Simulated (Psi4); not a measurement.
# C4H6 (cyclobutene) at TPSS/def2-SVP

What is the vertical ionisation energy of C4H6 (cyclobutene) at TPSS/def2-SVP? 

The calculation is run with Psi4 1.11.

1 further run of the same task is left out (set aside as unsound or not needed).

**Measured values to compare with.**

NIST CCCBDB quotes, for the gas: dipole moment 0.13 D.

The runs below are set against these values where they give the same quantity.

### 1 The system as given

C4H6: 10 atoms, total charge 0, spin state singlet. As SMILES, `C1=CCC1`. The coordinates come from a PBE0-D4/def2-TZVP relaxation.

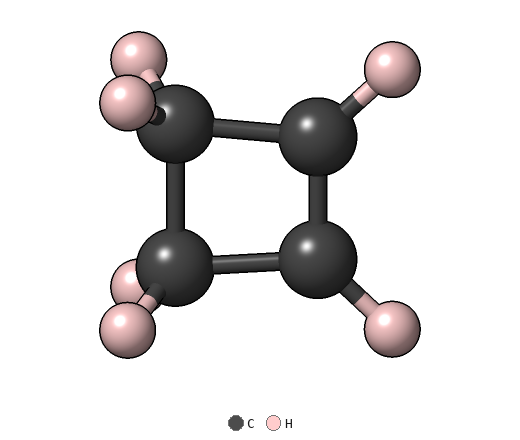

The structure, seen from a chosen angle (carbon dark grey, hydrogen pink).

### 2 Energy and forces at TPSS/def2-SVP

run.py reads:

```python
import psi4

psi4.set_memory('1600 MB')
psi4.set_num_threads(1)
psi4.core.set_output_file('c4h6.out', False)

m = psi4.geometry("""
0 1
C     -0.62360962     1.90956825    -0.73019017
C     -2.06925011     0.23016864     0.47167564
C      0.02966870    -1.67089584     0.78442531
C      1.71832797     0.29101782    -0.61964120
H     -0.97585457     3.76962567    -1.51348165
H     -4.03928959     0.21070446     1.03368019
H     -0.22449946    -3.46462388    -0.20919268
H      0.59998804    -2.07095086     2.72989836
H      3.28302120     1.04615238     0.49888770
H      2.45853369    -0.34770961    -2.44020334
units bohr
symmetry c1
no_reorient
no_com
""")

psi4.set_options({
    'basis': 'def2-SVP',
    'puream': True,
    'e_convergence': 1e-09,
    'd_convergence': 1e-08,
    'scf_type': 'pk',
    'dft_radial_points': 99,
    'dft_spherical_points': 590,
})

e, wfn = psi4.gradient("tpss", molecule=m, return_wfn=True)
psi4.oeprop(wfn, "QUADRUPOLE", "LOWDIN_CHARGES", "MULLIKEN_CHARGES")
print('gradient / Eh bohr^-1')
print(e.np.round(6))
print(f'energy = {wfn.energy():.10f} Eh')
for k, v in sorted(psi4.core.scalar_variables().items()):
    print(f'{k:45s} {v:18.10f}')
```

On the command line:

```console
$ python run.py
```

c4h6.out:

```text
[...]
  Running in c1 symmetry.
[...]
  Nuclear repulsion =  113.694935762293468
[...]
  Multiplicity = 1
[...]
  Nalpha       = 15
  Nbeta        = 15
[...]
    Number of basis functions: 86
[...]
   @RKS iter   1:  -155.47373252213029    1.00552e-01   9.81386e-03 DIIS/ADIIS
[...]
   @RKS iter  11:  -155.89508820650690   -7.95808e-13   1.53881e-09 DIIS
[...]
    Orbital Energies [Eh]
    ---------------------
    Doubly Occupied:
       1A    -10.000007     2A     -9.999955     3A     -9.993538
       4A     -9.992964     5A     -0.791184     6A     -0.596370
       7A     -0.585889     8A     -0.464587     9A     -0.455281
      10A     -0.417499    11A     -0.341071    12A     -0.323456
      13A     -0.291333    14A     -0.280737    15A     -0.221127
[...]
  @RKS Final Energy:  -155.89508820650690
   => Energetics <=
    Nuclear Repulsion Energy =            113.6949357622934684
    One-Electron Energy =                -433.2160831997895230
    Two-Electron Energy =                 187.5846877090885982
    DFT Exchange-Correlation Energy =     -23.9586284780994418
    Empirical Dispersion Energy =           0.0000000000000000
    VV10 Nonlocal Energy =                  0.0000000000000000
    Total Energy =                       -155.8950882065068981
[...]
  -Total Gradient:
     Atom            X                  Y                   Z
    ------   -----------------  -----------------  -----------------
       1       -0.006416773251    -0.008268949933     0.005728646545
       2        0.007212654085     0.007632882856    -0.005653170014
       3        0.000270282328    -0.000647351897     0.000166253667
       4        0.000657668671    -0.000103857878    -0.000077059081
       5        0.001365927838    -0.008103401603     0.003457712073
       6        0.008563929722     0.000242209770    -0.002513622804
       7        0.000925403640     0.007672307338     0.003759875184
       8       -0.002349197811     0.002086449928    -0.007924057938
       9       -0.006769596213    -0.003021191246    -0.004305171531
      10       -0.003461733748     0.002512040577     0.007360455888
[...]
 Multipole Moments:
 ------------------------------------------------------------------------------------
     Multipole            Electronic (a.u.)      Nuclear  (a.u.)        Total (a.u.)
 ------------------------------------------------------------------------------------
 L = 1.  Multiply by 2.5417464519 to convert [e a0] to [Debye]
 Dipole X            :          4.6212250           -4.5672790            0.0539459
 Dipole Y            :         -3.7451154            3.7023514           -0.0427641
 Dipole Z            :          0.4679505           -0.4627939            0.0051565
 Magnitude           :                                                    0.0690327
 L = 2.  Multiply by 1.3450342976 to convert [e a0^2] to [Debye ang]
 Quadrupole XX       :        -98.5462292           80.2464516          -18.2997776
 Quadrupole XY       :          9.7688664           -9.7144228            0.0544436
[...]
```

Standard output:

```text
gradient / Eh bohr^-1
[[-6.417e-03 -8.269e-03  5.729e-03]
 [ 7.213e-03  7.633e-03 -5.653e-03]
 [ 2.700e-04 -6.470e-04  1.660e-04]
 [ 6.580e-04 -1.040e-04 -7.700e-05]
 [ 1.366e-03 -8.103e-03  3.458e-03]
 [ 8.564e-03  2.420e-04 -2.514e-03]
 [ 9.250e-04  7.672e-03  3.760e-03]
 [-2.349e-03  2.086e-03 -7.924e-03]
 [-6.770e-03 -3.021e-03 -4.305e-03]
 [-3.462e-03  2.512e-03  7.360e-03]]
energy = -155.8950882065 Eh
CURRENT ENERGY                                   -155.8950882065
CURRENT REFERENCE ENERGY                         -155.8950882065
DD SOLVATION ENERGY                                 0.0000000000
DFT FUNCTIONAL TOTAL ENERGY                      -155.8950882065
DFT TOTAL ENERGY                                 -155.8950882065
DFT VV10 ENERGY                                     0.0000000000
DFT XC ENERGY                                     -23.9586284781
GRID ELECTRONS ALPHA                               14.9999995884
GRID ELECTRONS BETA                                14.9999995884
GRID ELECTRONS TOTAL                               29.9999991767
NUCLEAR REPULSION ENERGY                          113.6949357623
ONE-ELECTRON ENERGY                              -433.2160831998
PCM POLARIZATION ENERGY                             0.0000000000
PE ENERGY                                           0.0000000000
SCF ITERATION ENERGY                             -155.8950882065
SCF ITERATIONS                                     11.0000000000
SCF TOTAL ENERGY                                 -155.8950882065
TWO-ELECTRON ENERGY                               187.5846877091
XC GRID RADIAL POINTS                              99.0000000000
XC GRID SPHERICAL POINTS                          590.0000000000
XC GRID TOTAL POINTS                           547235.0000000000
```

Wall time 89 s (1 thread of Intel Xeon Platinum 8375C at 2.90GHz (Ice Lake), shared host); peak memory 0.98 GiB.

### 3 The doublet cation: a single-point energy at UTPSS/def2-SVP

input.dat reads:

```
memory 1.6 GB

molecule {
  1 2
  C     -0.62360962     1.90956825    -0.73019017
  C     -2.06925011     0.23016864     0.47167564
  C      0.02966870    -1.67089584     0.78442531
  C      1.71832797     0.29101782    -0.61964120
  H     -0.97585457     3.76962567    -1.51348165
  H     -4.03928959     0.21070446     1.03368019
  H     -0.22449946    -3.46462388    -0.20919268
  H      0.59998804    -2.07095086     2.72989836
  H      3.28302120     1.04615238     0.49888770
  H      2.45853369    -0.34770961    -2.44020334
  units au
  symmetry c1
  no_reorient
  no_com
}

set {
  reference uks
  puream true
  e_convergence 1e-09
  d_convergence 1e-08
  scf_type pk
  dft_radial_points 99
  dft_spherical_points 590
  maxiter 100
}

energy_value, wavefunction = energy("tpss/def2-SVP", return_wfn=True)
oeprop(wavefunction, "WIBERG_LOWDIN_INDICES", "MULLIKEN_CHARGES", "LOWDIN_CHARGES")
```

On the command line:

```console
$ psi4 input.dat output.dat -n 1
```

output.dat:

```text
[...]
  Running in c1 symmetry.
[...]
  Nuclear repulsion =  113.694935762293468
[...]
  Multiplicity = 2
[...]
  Nalpha       = 15
  Nbeta        = 14
[...]
    Number of basis functions: 86
[...]
   @UKS iter   1:  -155.32206440330356    2.52220e-01   7.42970e-03 DIIS/ADIIS
[...]
   @UKS iter  13:  -155.55011982792877   -4.83169e-13   3.79663e-09 DIIS
[...]
   @S^2 Observed:                7.533409656E-01
[...]
    Orbital Energies [Eh]
    ---------------------
    Alpha Occupied:
       1A    -10.305503     2A    -10.304953     3A    -10.237841
       4A    -10.237786     5A     -1.080301     6A     -0.866540
       7A     -0.841375     8A     -0.720796     9A     -0.717415
      10A     -0.670980    11A     -0.617717    12A     -0.561146
      13A     -0.539650    14A     -0.536409    15A     -0.523659
    Alpha Virtual:
      16A     -0.307498    17A     -0.128549    18A     -0.121193
      19A     -0.106218    20A     -0.101670    21A     -0.081566
      22A     -0.072077    23A     -0.047292    24A     -0.015515
      25A      0.026970    26A      0.099578    27A      0.148687
[...]
  @UKS Final Energy:  -155.55011982792877
   => Energetics <=
    Nuclear Repulsion Energy =            113.6949357622934684
    One-Electron Energy =                -425.3430787029295175
    Two-Electron Energy =                 179.7600979292680563
    DFT Exchange-Correlation Energy =     -23.6620748165607822
    Empirical Dispersion Energy =           0.0000000000000000
    VV10 Nonlocal Energy =                  0.0000000000000000
    Total Energy =                       -155.5501198279287678
[...]
 Multipole Moments:
 ------------------------------------------------------------------------------------
     Multipole            Electronic (a.u.)      Nuclear  (a.u.)        Total (a.u.)
 ------------------------------------------------------------------------------------
 L = 1.  Multiply by 2.5417464519 to convert [e a0] to [Debye]
 Dipole X            :          4.1138347           -4.5672790           -0.4534443
 Dipole Y            :         -3.3401823            3.7023514            0.3621691
 Dipole Z            :          0.4186383           -0.4627939           -0.0441556
 Magnitude           :                                                    0.5820034
[...]
  Mulliken Charges: (a.u.)
   Center  Symbol    Alpha    Beta     Spin     Total
       1     C     3.19119  2.71864  0.47256  0.09017
       2     C     3.19121  2.71862  0.47260  0.09017
       3     C     2.98529  3.01357 -0.02828  0.00114
       4     C     2.98530  3.01358 -0.02828  0.00112
       5     H     0.42955  0.44808 -0.01853  0.12236
       6     H     0.42956  0.44809 -0.01853  0.12235
       7     H     0.44698  0.40988  0.03710  0.14314
       8     H     0.44696  0.40985  0.03711  0.14319
       9     H     0.44698  0.40987  0.03711  0.14316
      10     H     0.44697  0.40983  0.03714  0.14320
[...]
```

It took 2.1 min on 1 thread of Intel Xeon Platinum 8375C at 2.90GHz (Ice Lake), shared host; peak memory 0.98 GiB.

### 4 Results

Level: TPSS/def2-SVP.

| quantity | value |
| --- | --- |
| singlet C4H6: total energy | -155.89509 Eh |
| singlet C4H6: dipole moment | 0.18 D |
| singlet C4H6: HOMO energy | -6.02 eV |
| singlet C4H6: LUMO energy | -0.20 eV |
| singlet C4H6: HOMO–LUMO gap | 5.81 eV |
| singlet C4H6: largest force on an atom | 0.614 eV/Å |
| doublet cation: total energy | -155.55012 Eh |
| doublet cation: HOMO energy (highest over α and β) | -14.25 eV |
| doublet cation: LUMO energy (lowest over α and β) | -12.69 eV |
| doublet cation: ⟨S²⟩ | 0.753 |
| vertical ionisation energy (to the doublet cation) | 9.387 eV |

In words: The vertical ionisation energy comes to 9.39 eV (906 kJ/mol). The largest force (singlet C4H6) is 0.61 eV/Å: the shape isn't a stationary point for this species at this level. −ε(HOMO) before ionisation, 6.02 eV, is 3.37 eV below this ionisation energy. Mulliken charges (singlet C4H6) run from -0.09 on C2 to +0.05 on C4. At TPSS/def2-SVP: Experiment gives 0.13 D for the dipole moment (NIST CCCBDB), so the computed value is 0.05 D (35 %) too high.
